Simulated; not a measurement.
GaS (layers cut from the bulk crystal), computed twice by G0W0.

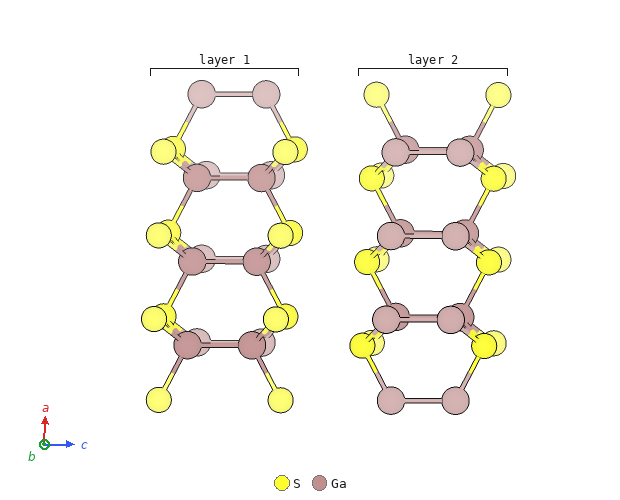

The structure (sulfur yellow, gallium pink). 3×1×1 cells are drawn. Some periodic images of atoms are drawn too.

The cell holds 8 atoms: 4 S and 4 Ga. Its edges and angles: a = 3.593 Å, b = 3.593 Å, c = 47.900 Å, α = 90.0°, β = 90.0°, γ = 120.0°. It derives from GaS. Regions: layer 1, 4 atoms (2 S and 2 Ga); layer 2, 4 atoms (2 S and 2 Ga). Vacuum lies along c.

```xyz
8
Lattice="3.5927 0.0000 0.0000 -1.7963 3.1114 0.0000 0.0000 0.0000 47.9000" Properties=species:S:1:pos:R:3
S     1.7963    1.0371   17.7686
Ga    0.0000    2.0742   18.8604
Ga    0.0000    2.0742   21.3098
S     1.7963    1.0371   22.3975
S     0.0000    2.0742   25.5025
Ga    1.7963    1.0371   26.5902
Ga    1.7963    1.0371   29.0396
S     0.0000    2.0742   30.1314
```

The structure was relaxed with PBE-D3(BJ). The runs that relaxed it are not among those shown.

The first (start PBE, 6×6×1 mesh, 429 empty bands, screening to 50 eV, PAW set soft_1 files; 4 threads of Arm Neoverse V2, shared host) gave, on its mesh: starting gap 2.11 eV, G0W0 gap 3.03 eV, mean of 1 + 4πα/V (set by the cell height) 2.37, 4.3 min.

The second gave: starting gap 2.11 eV, G0W0 gap 2.95 eV, mean of 1 + 4πα/V (set by the cell height) 2.37, 82 s.

Q: What was changed in the input? Choose among start, files, mesh, bands and cutoff, frequency model or another key.

Changed: empty bands from 429 to 180 and screening cutoff (eV) from 50.0 to 28. The starting gap stayed, which rules out the functional and points to the GW step. Other changes could give like numbers; this is the one that was made.

Limits: not at the basis limit; coarse mesh for a sheet; no spin-orbit coupling.

[Paths, hosts, dates, memory and timing lines, banners, echoed tables and standing remarks are left out of the program output.]

[Logs are printed without paths, hosts, clocks, repeated set-up lines and the standing remarks that a program may print on its own settings, such as how far it seeks lower states.]

[Runs of the session that timed out or met a known fault of the program may be left out.]

[Cells called generated may have been cut or substituted from an entry of the Crystallography Open Database or the Materials Project.]

[Hosts, paths, dates, database ids (printed as entryN), source tags and the programs' standing remarks are cut or masked in the printed files.]
